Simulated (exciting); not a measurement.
# The N K absorption edge of LaN, electron and core hole interacting

LaN in the tetragonal space group P4/nmm; a = 4.458 Å and c = 3.756 Å. The absorbing N atom has four La at 2.44 Å as nearest neighbours. The N K edge comes from the Bethe–Salpeter equation on LDA bands in exciting, an all-electron program, with 51 empty bands on 3 × 3 × 4 k-points and a Lorentzian half width of 0.45 eV. The legend names which part of the interaction between the excited electron and the core hole is kept.

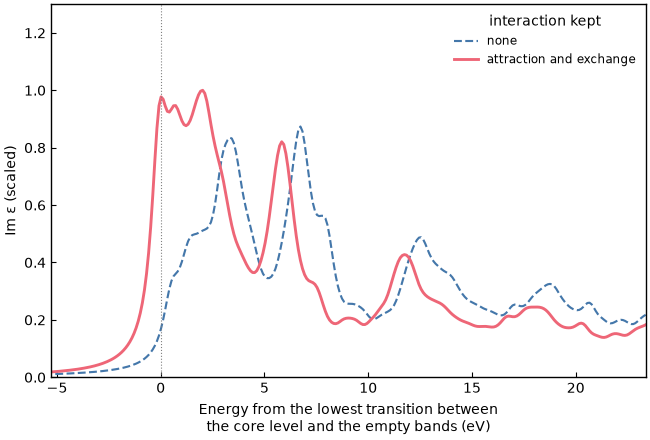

Of the absorption drawn, the part below 3 eV rises from 18 to 38 %: the attraction between the electron and the hole moves weight down. The first bright line lies 0.1 eV below the plot's zero, too little on such a mesh to tell whether the core hole binds the electron. On 36 k-points such energies aren't converged. Fine structure above the first lines is partly a ripple of the mesh. This is not the usual form of LaN, which has the space group Fm3̄m.

Unless a measurement is named, the values are calculated.

Measured cost of this study's runs, whether or not they are used above (exciting, LDA, LAPW, LaN, 4 atoms), on shared hosts:

| run | k-mesh | empty bands | hardware | runs | wall time |
| --- | --- | --- | --- | --- | --- |
| SCF | 4×4×4 | – | 2 MPI ranks of Arm Neoverse N1 | 2 | 81 to 88 s each |
| core-level BSE | 3×3×4 | 51 | 2 MPI ranks of Arm Neoverse N1 | 1 | 37 min |
| independent-particle core spectrum, from stored matrix elements | 3×3×4 | 51 | 2 threads of Arm Neoverse N1 | 1 | 3 s |

Each time is that of one step. Some steps read the files of earlier runs, which need not all be listed here.
